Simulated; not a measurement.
# Dielectric function of Cs₂CdCl₄

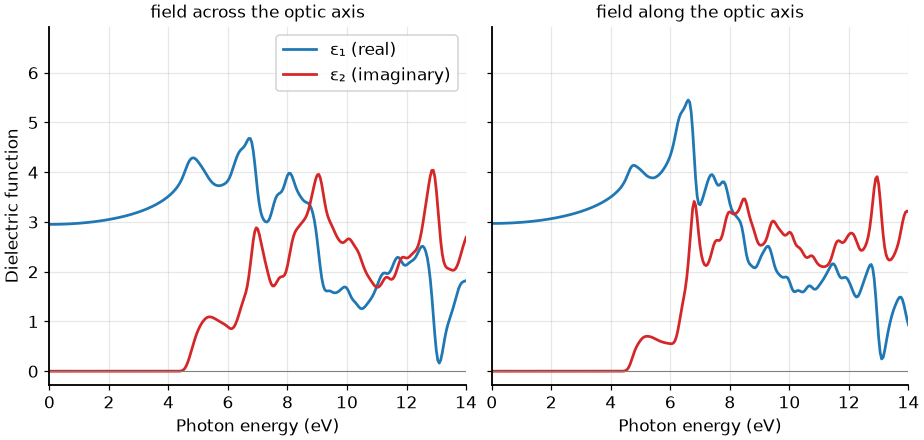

Cs₂CdCl₄ in the tetragonal space group I4/mmm, a = 5.260 Å and c = 16.880 Å. The program computed the response with r²SCAN, from independent transitions between the bands, on a mesh of 6 × 6 × 6 k-points, with Gaussian lines of 0.25 eV full width.

The curve of ε₁ starts from ε∞ = 2.95 with the field across the optic axis, which gives a refractive index of 1.72 for light well below the gap. ε₂ is largest at 12.9 eV (4.04) and almost as large at 9.0 eV, with a further clear peak at 7.0 eV. With the field along the optic axis, ε₁ starts from 2.97 (an index of 1.72). ε₂ is largest at 12.9 eV, where it reaches 3.91, with further clear peaks at 6.8, 8.5 and 9.5 eV. The smallest vertical gap on the mesh is 4.62 eV.

Small bumps, above all near the onset, can be left over from the k-mesh. The attraction between electron and hole is left out; with a gap this wide it binds excitons that shape the first part of a measured spectrum. Local fields are left out too. The smallest gap of all, 4.05 eV on the mesh, is indirect; the weak absorption that sets in there needs phonons and is missing here. r²SCAN as a rule gives too small gaps, so direct absorption probably starts at a higher energy in the real crystal.

The run (SCF and optical response, r2SCAN, Cs2CdCl4, 7 atoms, k-mesh 6×6×6, cutoff 500 eV, dense mesh 6×6×6) took 1.7 min on 4 threads of Intel Xeon Platinum 8488C (Sapphire Rapids), shared host.
